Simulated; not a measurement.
# Energy of C along an even scaling of the cell

System: C (P6₃/mmc, 4 atoms in the cell).
Method: Kohn-Sham DFT of a periodic cell, BPBE, built-in PAW, no spin polarisation.

The 5 runs differ only in the geometry, by an even scaling of the cell at fixed fractional positions. The structure derives from an entry of the Crystallography Open Database.

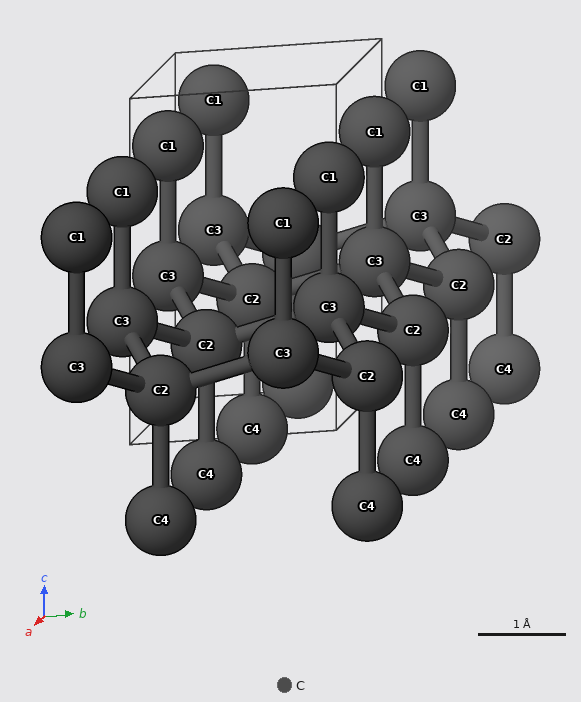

Figure 1. The structure of run 3 (ball-and-stick view of the cell of the calculation, repeated 4 × 2 × 1, seen slightly off an axis; atoms are numbered from 1 in the order of the input).

### Input of run 3
```yaml
crystal:
  lattice:
    - [2.5221, 0.0, 0.0]
    - [-1.26105, 2.1842026709, 0.0]
    - [0.0, 0.0, 4.1186]
  atoms:
    - { symbol: C, position: [0.6666666667, 0.3333333333, 0.9375] }
    - { symbol: C, position: [0.3333333333, 0.6666666667, 0.4375] }
    - { symbol: C, position: [0.6666666667, 0.3333333333, 0.5625] }
    - { symbol: C, position: [0.3333333333, 0.6666666667, 0.0625] }
hamiltonian:
  xc: { exchange: b88, correlation: pbe }
  pseudopotentials: { kind: paw }
kpoints:
  mp_grid: { grid: [12, 12, 7] }
scf:
  occupations: { method: fermi_dirac, width: 0.05 }
output:
  forces: true
  stress: true
  eigenvalues: true
```

Command:
```bash
dft run input.yaml --threads 2 --pin off --max-ram 5120MiB --backend cpu --events-out ev --progress --plain --runs-dir out
```

Lattice vectors (Å) and fractional positions of run 3:
```
   2.522100    0.000000    0.000000
  -1.261050    2.184203    0.000000
   0.000000    0.000000    4.118600
C   0.666667  0.333333  0.937500
C   0.333333  0.666667  0.437500
C   0.666667  0.333333  0.562500
C   0.333333  0.666667  0.062500
```

Run 2 differs from it as follows:
```diff
-    - [2.5221, 0.0, 0.0]
-    - [-1.26105, 2.1842026709, 0.0]
-    - [0.0, 0.0, 4.1186]
+    - [2.4880133891, 0.0, 0.0]
+    - [-1.2440066945, 2.1546827999, 0.0]
+    - [0.0, 0.0, 4.0629364197]
```

### Results, with one run withheld

```tsv
run	volume per atom (Å³)	free energy per atom, from the lowest run given (meV)	pressure (GPa)	gap on the mesh (eV)
1	5.332	38.91	34.46	3.18
2	5.445	?	?	?
3	5.672	0.00	3.61	3.39
4	5.786	0.48	−4.89	3.46
5	6.012	18.23	−19.69	3.57
```

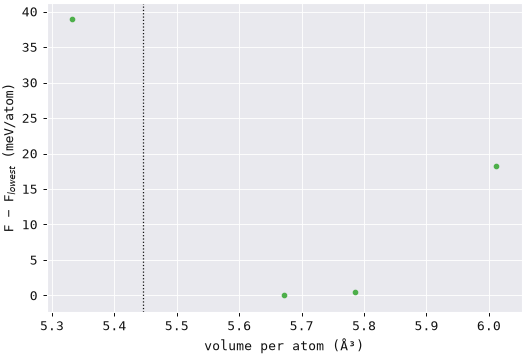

Figure 2. Free energy per atom of the runs given; the dotted line marks run 2.

Estimate the energy of run 2 from the others.

A quadratic polynomial in V^(−2/3) (the Birch–Murnaghan form), fitted to the 4 runs given, misses them by at most 0.05 meV per atom. With x = V^(−2/3) − 0.31370 Å⁻², it reads F = −0.37918 + 342.76 x + 1.7742e+05 x² (meV per atom). At run 2 it gives 18.51 meV per atom, and the run itself gives 18.54. The slope of the fit gives a pressure −dF/dV of 23.31 GPa there, and the run prints 23.20 GPa. The two needn't agree exactly: the fit is approximate, and the printed stress is taken on a finite basis. The fit has its minimum at 5.718 Å³ per atom, where V d²F/dV² gives 432 GPa. Cell shape and fractional positions are held, so this is the stiffness under even scaling; the relaxed bulk modulus wasn't computed. The gap on the mesh goes, without turning, from 3.18 eV in run 1 to 3.57 eV in run 5; run 2 has 3.26 eV. These are gaps of this functional on this mesh, which can miss the band edges; they aren't the measured gap.

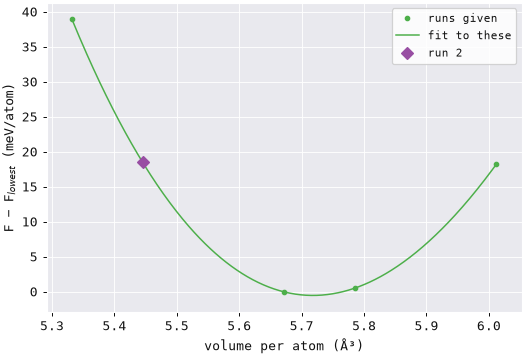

Figure 3. The fit and the withheld run.

### Output, shortened to warnings, some set-up lines, iterations and results (run 2)
```
Basis set: ecut = 420 eV, 391 PW (Γ), exchange–correlation on 36×36×60 points (8 copies of the dense FFT grid, shifted against one another)
Symmetry: 24 space group operations
k-points: 76 of 1008
Initial density: superposition of atomic densities (neutral atoms: chi_scale 0, normalization atom), corrected by the library's trained network
[...]
SCF iter   1: F=—  HF=-1005.920914 eV  |F-HF|=—  |Δ(HF+E_count)|=         —  Δρ=4.68e-3  dr2=2.47e-3  ethr=1.77e-3  ⟨swp⟩=5.7  Hψ=5377  notcnv=0
SCF iter   2: F=—  HF=-1005.920191 eV  |F-HF|=—  |Δ(HF+E_count)|=   7.23e-4  Δρ=2.00e-3  dr2=3.49e-4  ethr=1.54e-5  ⟨swp⟩=2.0  Hψ=1913  notcnv=0
SCF iter   3: F=—  HF=-1005.920217 eV  |F-HF|=—  |Δ(HF+E_count)|=   2.58e-5  Δρ=2.99e-4  dr2=4.38e-6  ethr=2.18e-6  ⟨swp⟩=2.6  Hψ=1513  notcnv=0
SCF iter   4: F=—  HF=-1005.920193 eV  |F-HF|=—  |Δ(HF+E_count)|=   2.36e-5  Δρ=2.34e-5  dr2=9.24e-8  ethr=2.74e-8  ⟨swp⟩=2.4  Hψ=1509  notcnv=0
SCF iter   5: F=-1005.920193 eV  HF=-1005.920193 eV  |F-HF|=4.96e-10  |Δ(HF+E_count)|=   3.11e-8  Δρ=5.25e-6  dr2=3.93e-9  ethr=5.77e-10  ⟨swp⟩=2.4  Hψ=1537  notcnv=0
SCF iter   6: F=-1005.920193 eV  HF=-1005.920193 eV  |F-HF|=1.30e-11  |Δ(HF+E_count)|=  9.09e-11  Δρ=3.60e-7  dr2=8.75e-12  ethr=2.46e-11  ⟨swp⟩=1.4  Hψ=2930  notcnv=0
SCF 1 converged in 6 iterations: F = -1005.920193 eV  dr2 = 8.75e-12
SCF converged after 6 iterations
Free energy (F): -1005.920193 eV
Harris-Foulkes:  -1005.920193 eV  (|F-HF|=1.30e-11)
Internal energy: -1005.920193 eV  (E = F + TS)
E sigma→0 (E₀):  -1005.920193 eV
Fermi energy:    15.972319 eV
--- Per-component energies (eV) ---
  E_band       = 76.922501
  E_kinetic    = 375.090148
  E_local      = -241.242799  (includes V_loc(G=0)·N_el)
  E_nonlocal   = 107.885396
  E_hartree    = 53.525649
  E_xc         = -197.043067
  E_vxc        = -244.506031  (∫ρ·V_xc dr)
  E_paw        = -399.705049  (= ΣΔE_a)
  E_vpaw       = -27.355551  (= ΣTr[D̂ρ^β])
  E_aug_tail   = 0.000030  (compensation charges beyond the density's cutoff)
  E_ewald      = -704.410550
  E_core_change = -0.019951  (= ΣΔE_core)
  E_smearing   = -0.000000  (= −TS)
  E_closure    = -0.000000  (closes the sum)
  Σ components = -1005.920193   (vs F -1005.920193, Δ=0.00e0)
--- Forces (eV/Å), atoms counted from 1 ---
  atom   1  C      0.00000000     0.00000000    -0.05140953
  atom   2  C     -0.00000000    -0.00000000    -0.05140953
  atom   3  C      0.00000000     0.00000000     0.05140953
  atom   4  C     -0.00000000    -0.00000000     0.05140953
  max |Σ_I F_I| component: 7.86e-17 eV/Å
--- Stress (GPa, compression-positive) ---
       13.944288      -0.000000      -0.000000
       -0.000000      13.944288      -0.000000
       -0.000000      -0.000000      41.714890
  P = ⅓ Tr σ = 23.2012 GPa (232.012 kbar)
```

Notes: Points of doubt noted for this run: forces on files of another functional.

Time and hardware: 5 timed runs behind this (BPBE single point; inputs of 4 atoms) needed 0.6 to 0.99 s of wall time each (median 0.62 s), on 2 threads of Intel Xeon at 2.6 GHz (Ice Lake). The hosts were shared, so the times are rough. The program was a development build.
